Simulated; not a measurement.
# Magnetic order in a calculation of VClO

VClO in the orthorhombic space group Pmmn. Collinear spins, PBEsol+U. Red arrows stand for moments up, blue ones for moments down; the arrows' direction in space is only a way to draw them. Other atoms are drawn small. Thin lines mark a cell that repeats in the calculation.

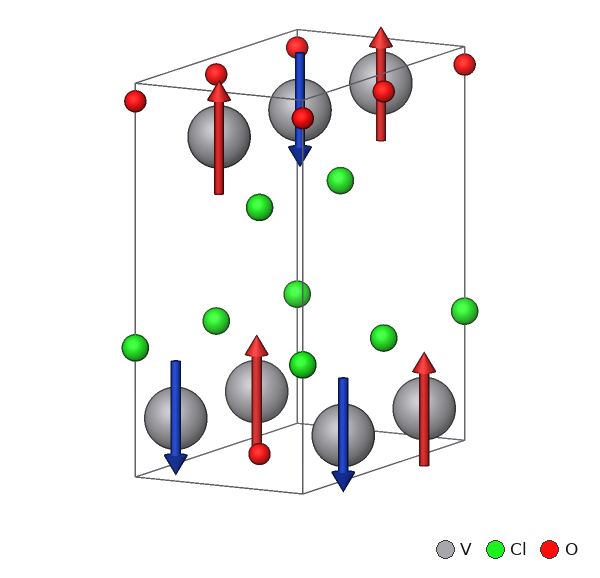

The V atoms carry 1.51 μB each, as the program attributes them to the atoms. Counted once each, as many moments point up as down, so the order is antiferromagnetic; the picture shows some atoms more than once. Seen from any one V atom, of the 4 V at 3.10 Å, 2 are parallel and 2 antiparallel; both V at 3.30 Å are antiparallel; both V at 3.78 Å are parallel. One run doesn't tell whether another order has a lower energy.

Cost of the run (SCF, PBEsol+U, spin-polarised, VClO, 12 atoms, k-mesh 4×6×4, cutoff 420 eV): 33 s of wall time on 4 threads of Intel Xeon Platinum 8488C (Sapphire Rapids), shared host.
